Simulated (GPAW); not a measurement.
# ZnS (Wurtzite-2H): convergence and level of theory in optics

How far do the settings move the optical read-outs of ZnS (Wurtzite-2H)? The cell comes from an older database entry, whose edges can differ from later determinations, mostly by under a per cent.

Calculated with GPAW 26.7.0; DFT, PBE, plane-wave PAW (GPAW data sets), scalar-relativistic, RPA, optical limit.

The database entry behind the starting cell differs from later determinations by our own check (about 0.4 % short), so it need not match the best structure at ambient conditions.

## Step 1: The structure

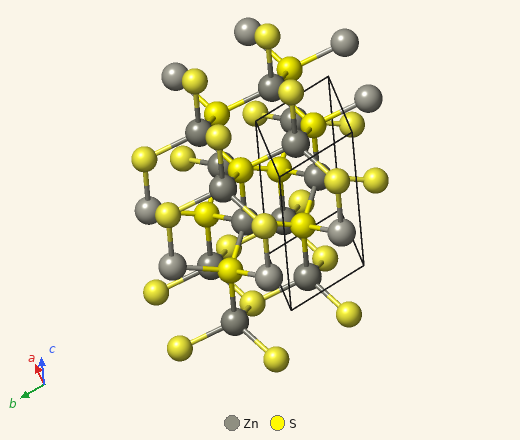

The cell as given, from a free direction (zinc grey, sulfur yellow). 2×2×1 cells are drawn. Some periodic images of atoms are drawn too.

## Step 2: Ground state

The self-consistent density comes first; it also tells whether there is a gap, which decides the occupations and the need for a Drude term.

This step: DFT, PBE, plane-wave PAW (GPAW data sets), scalar-relativistic, ground state (GPAW 26.7.0).

gs.py reads:

```python
from ase import Atoms
from ase.dft.bandgap import bandgap
from gpaw import GPAW, PW, FermiDirac

atoms = Atoms(['Zn', 'Zn', 'S', 'S'],
              cell=[[3.810999999987, 0.000000000000, 0.000000000000],
                    [-1.905499999994, 3.300422813811, 0.000000000000],
                    [0.000000000000, 0.000000000000, 6.234000000000]],
              scaled_positions=[[0.666666666667, 0.333333333333, 0.500000000000],
                                [0.333333333333, 0.666666666667, 0.000000000000],
                                [0.666666666667, 0.333333333333, 0.885000000000],
                                [0.333333333333, 0.666666666667, 0.385000000000]],
              pbc=[True, True, True])
atoms.calc = GPAW(mode=PW(500), xc='PBE', kpts={'size': (7, 7, 4), 'gamma': True},
                  occupations=FermiDirac(0.05), maxiter=150, txt='gs.txt')
print('energy (eV)', atoms.get_potential_energy())
print('Fermi level (eV)', atoms.calc.get_fermi_level())
print('valence electrons', atoms.calc.get_number_of_electrons())
print('gap (eV)', bandgap(atoms.calc, output=None)[0])
print('direct gap (eV)', bandgap(atoms.calc, direct=True, output=None)[0])
atoms.calc.write('gs.gpw')
```

Run with:

```sh
$ OMP_NUM_THREADS=1 python gs.py
```

Numbers of over 12 decimals in the logs are rounded to 6 here.

Output:

```text
__  _  _
 | _ |_)|_||  |
 |__||  | ||/\| - 26.7.0

Versions:
  Python: 3.12.14
  ASE:    3.29.0
  Numpy:  2.5.5
  Scipy:  1.18.1
  Libxc:  7.0.0

Input parameters:
  mode=PW(ecut=500.0),
  kpts=MonkhorstPack(size=(7, 7, 4), gamma=True),
  maxiter=150,
  occupations=Occupations(name='fermi-dirac', width=0.05, fixmagmom=False),
  xc=XC(name='PBE')

Diagonalizing LCAO Hamiltonian
Converting LCAO to pw mode

            S

[...]
|         10 |        -1.970 |     2.000 |
|         11 |        -1.812 |     2.000 |
[...]
|         24 |        11.402 |     0.000 |
|         25 |        13.116 |     0.000 |

Gap: 2.244 eV
Transition (v -> c):
  (s=0, k=0, n=17, [0.00, 0.00, 0.00]) -> (s=0, k=0, n=18, [0.00, 0.00, 0.00])
No difference between direct/indirect transitions

--- standard output ---
energy (eV) -13.791011
Fermi level (eV) 4.765821
valence electrons 36.0
gap (eV) 2.243668
direct gap (eV) 2.243668
[key lines of the parts left out:]
Converged in 10 steps
Free energy:     -13.791011
dipole moment: (-0.000002, 0.000002, -7.469642)  # |e|*Ang
```

Run time: 22 s. Hardware: 1 thread of Arm Neoverse V2, shared host; peak memory 0.17 GiB.

Numbers from this step:

| Property | Result |
| --- | --- |
| energy | -13.79 eV |
| Fermi energy | 4.766 eV |
| gap on the k-mesh | 2.244 eV |
| direct gap on the mesh | 2.244 eV |
| electrons | 36 |

There is a gap, 2.24 eV on this mesh (points off the mesh can give less), so no carriers' term is needed.

## Step 3: Bands for the response

The response needs many more empty bands than the density does.

This step: DFT, PBE, plane-wave PAW (GPAW data sets), scalar-relativistic, bands at fixed density (GPAW 26.7.0).

nscf.py reads:

```python
from ase.dft.bandgap import bandgap
from gpaw import GPAW, FermiDirac

calc = GPAW('gs.gpw').fixed_density(kpts={'size': (10, 10, 5), 'gamma': True}, nbands=62, convergence={'bands': 56},
                                    occupations=FermiDirac(0.001), txt='nscf.txt')
print('gap (eV)', bandgap(calc, output=None)[0])
print('direct gap (eV)', bandgap(calc, direct=True, output=None)[0])
print('top band over the Fermi level (eV)', min(calc.get_eigenvalues(kpt=k)[55] for k in range(len(calc.get_ibz_k_points()))) - calc.get_fermi_level())
calc.write('full.gpw', mode='all')
```

Run with:

```sh
$ OMP_NUM_THREADS=1 python nscf.py
```

Output:

```text
Diagonalizing LCAO Hamiltonian
Converting LCAO to pw mode
convergence criteria:
- Maximum integral of absolute [eigenst]ate change: 4e-08 eV^2 / valence electron
maximum number of iterations: 150

SCF iterations
|iter     |      energy | eigst |  dens |
|iter:   1||             | +3.84 |       |
|iter:   2||             | +2.64 |       |
|iter:   3||             | +2.01 |       |
[...]
|iter:  14||             | -6.80 |       |
|iter:  15||             | -7.37 |       |
|iter:  16||             | -7.73c|       |
SCF steps: 16
  __  _  _
 | _ |_)|_||  |
 |__||  | ||/\| - 26.7.0

Versions:
  Python: 3.12.14
  ASE:    3.29.0
  Numpy:  2.5.5
  Scipy:  1.18.1
  Libxc:  7.0.0

Input parameters:
  mode=PW(ecut=500.0),
  convergence={'bands': 56},
  gpts=array([20, 20, 35]),
  kpts=MonkhorstPack(size=(10, 10, 5), gamma=True),
  maxiter=150,
  nbands=62,
  occupations=Occupations(name='fermi-dirac', width=0.001, fixmagmom=False),
  parallel={},
  xc=XC(name='PBE')

--- standard output ---
gap (eV) 2.243668
direct gap (eV) 2.243668
top band over the Fermi level (eV) 28.470622
```

Run time: 2.8 min. Hardware: 1 thread; peak memory 0.3 GiB.

## Step 4: Dielectric function, RPA

Local fields let the induced charge screen the field inside the cell, which as a rule lowers ε, most along directions where the density is uneven.

This step: DFT, PBE, plane-wave PAW (GPAW data sets), scalar-relativistic, RPA, optical limit (GPAW 26.7.0).

df.py reads:

```python
from gpaw.response.df import DielectricFunction

df = DielectricFunction('full.gpw', frequencies={'type': 'nonlinear', 'domega0': 0.03, 'omega2': 8},
                        ecut=60,
                        eta=0.2,
                        nbands=56,
                        txt='df.txt')
for direction in ['x', 'z']:
    df.get_dielectric_function(xc='RPA', direction=direction, filename=f'df_{direction}.csv')
```

Run with:

```sh
$ OMP_NUM_THREADS=1 python df.py
```

Output:

```text
Using integrator: PointIntegrator
NonLinearFrequencyDescriptor(from 0.000 to 44.848 eV, 451 points)
Nonperiodic BCs:  [False False False]
Using integrator: PointIntegrator
NonLinearFrequencyDescriptor(from 0.000 to 44.848 eV, 451 points)
Nonperiodic BCs:  [False False False]

Calculating chi0 body with:
    Ground state adapter containing:
    Number of spins: 1
    Number of kpoints: 500
    Number of irreducible kpoints: 58
    Number of completely occupied states: 18
    Number of partially occupied states: 18

    Linear response parametrization:
    q_c: [0.0, 0.0, 0.0]
[...]
Calculating chi0 optical extensions with:
    Ground state adapter containing:
    Number of spins: 1
    Number of kpoints: 500
    Number of irreducible kpoints: 58
    Number of completely occupied states: 18
    Number of partially occupied states: 18

    Linear response parametrization:
    Number of frequency points: 451
    Planewave cutoff: 60.0
    Number of bands: 56
    Number of planewaves: 97
    Broadening (eta): 0.2
Integrating chi0 head and wings.

Symmetries of q_c:
    Direct symmetries (Uq -> q): 6
    Indirect symmetries (TUq -> q): 6
In total 12 allowed symmetries.

58 groups of equivalent kpoints. 88.4% reduction.

Integral kind: spectral function wings
```

The job ended after 25 s (1 thread; peak memory 0.44 GiB).

This step gave:

* electronic dielectric constant ε∞, mean over x, y and z (by symmetry where fewer were run): 5.522
* main peak of Im epsilon, first axis: 5.531 eV

The Im ε has structure finer than the step of the table below, so its rows give means over 2 eV, whole bins alone (the curve runs from 0 to 21.9 eV). Peaks (eV: height): E ∥ x 5.5: 8.83, 6.7: 7.52; E ∥ z 5.5: 9.93, 6.7: 7.09.

Values under the direct gap are tails of Lorentzian lines. Im ε against photon energy; means over each step:

| photon energy (eV) | E ∥ x | E ∥ z |
| --- | --- | --- |
| 2 | 0.428 | 0.553 |
| 4 | 3.22 | 3.53 |
| 6 | 7.41 | 7.35 |
| 8 | 5.13 | 4.83 |
| 10 | 3.00 | 2.84 |
| 12 | 1.70 | 1.64 |
| 14 | 0.940 | 1.00 |
| 16 | 0.574 | 0.656 |
| 18 | 0.465 | 0.449 |
| 20 | 0.401 | 0.407 |

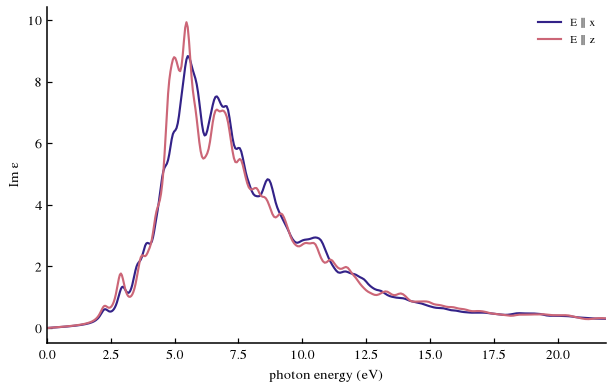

Im ε against photon energy.

## Step 5: ALDA kernel

The adiabatic LDA kernel adds short-range exchange and correlation to the response; in crystals it binds no excitons.

This step: DFT, PBE, plane-wave PAW (GPAW data sets), scalar-relativistic, linear-response TDDFT with the ALDA kernel, optical limit (GPAW 26.7.0).

Changes to df.py since step 4:

```diff
@@ -8,2 +8,2 @@
 for direction in ['x', 'z']:
-    df.get_dielectric_function(xc='RPA', direction=direction, filename=f'df_{direction}.csv')
+    df.get_dielectric_function(xc='ALDA', direction=direction, filename=f'df_{direction}.csv')
```

Run with:

```sh
$ OMP_NUM_THREADS=1 python df.py
```

Output:

```text
Using integrator: PointIntegrator
NonLinearFrequencyDescriptor(from 0.000 to 44.848 eV, 451 points)
Nonperiodic BCs:  [False False False]
Using integrator: PointIntegrator
NonLinearFrequencyDescriptor(from 0.000 to 44.848 eV, 451 points)
Nonperiodic BCs:  [False False False]

Calculating chi0 body with:
    Ground state adapter containing:
    Number of spins: 1
    Number of kpoints: 500
    Number of irreducible kpoints: 58
    Number of completely occupied states: 18
    Number of partially occupied states: 18

    Linear response parametrization:
    q_c: [0.0, 0.0, 0.0]
[...]
Calculating chi0 optical extensions with:
    Ground state adapter containing:
    Number of spins: 1
    Number of kpoints: 500
    Number of irreducible kpoints: 58
    Number of completely occupied states: 18
    Number of partially occupied states: 18

    Linear response parametrization:
    Number of frequency points: 451
    Planewave cutoff: 60.0
    Number of bands: 56
    Number of planewaves: 97
    Broadening (eta): 0.2
Integrating chi0 head and wings.

Symmetries of q_c:
    Direct symmetries (Uq -> q): 6
    Indirect symmetries (TUq -> q): 6
In total 12 allowed symmetries.

58 groups of equivalent kpoints. 88.4% reduction.

Integral kind: spectral function wings
```

It took 33 s on 1 thread; peak memory 0.86 GiB.

Read-outs, printed or worked out from the files:

| Item | Value |
| --- | --- |
| electronic dielectric constant ε∞, mean over x, y and z (by symmetry where fewer were run) | 5.788 |
| main peak of Im epsilon, first axis | 5.498 eV |

The runs together, line E ∥ x. Table of Im ε, E ∥ x by photon energy; read off at these points:

```
photon energy (eV)  base run  ALDA kernel
               0.0         0            0
               2.0     0.317        0.344
               4.0      2.74         3.10
               5.5      8.79         9.49
               6.0      7.11         7.34
               6.7      7.47         7.75
               8.0      4.50         4.62
              10.0      2.84         2.98
              12.0      1.76         1.71
              14.0     0.955        0.918
              16.0     0.567        0.545
              18.0     0.430        0.423
              20.0     0.397        0.385
```

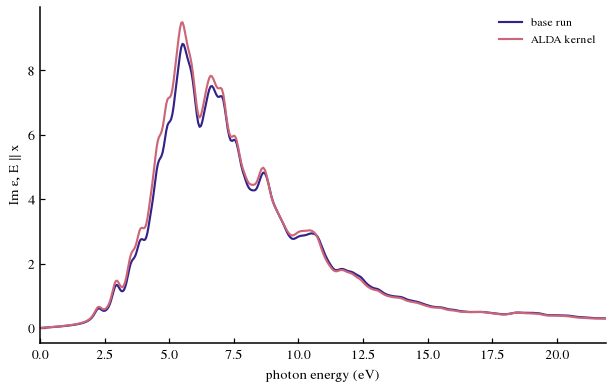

Im ε, E ∥ x against photon energy.

ε∞ goes from 5.52 to 5.79 and the main peak goes from 5.53 to 5.50 eV, at about the same cost with the bands' step included (this step alone took 33 s, against 25 s).

## Step 6: Outcome

```yaml
electronic_dielectric_constant_eps_infinity_mean_over_x_y_and_z_by_symmetry_where_fewer_were_run_rpa: 5.52
main_peak_of_im_epsilon_first_axis: 5.53 eV
```

In words: ε∞ moves in “ALDA kernel” (+5 %). On the mesh the gap is 2.24 eV and the least direct gap 2.24 eV. In the base spectrum excitons and phonon-assisted transitions are missing; PBE gaps are as a rule too small, which pulls the onset down and ε∞ up. The sum runs over mesh points, so small or evenly spaced maxima can still be ripples of the mesh. The mesh misses the corner K of the hexagonal zone, so gaps read from it can be too wide where band edges lie there. In this version of GPAW the matrix elements of the optical limit are incomplete, which can lower ε − 1 by up to a tenth where first-row anions or d states rule, and shift it by more in d metals.

[Machine, clock and banner lines and Python warnings are left out of the logs.]

[Logs are printed without paths, hosts, clocks, repeated set-up lines and the standing remarks that a program may print on its own settings, such as how far it seeks lower states.]

[Hosts, paths, dates, database ids (printed as entryN), source tags and the programs' standing remarks are cut or masked in the printed files.]
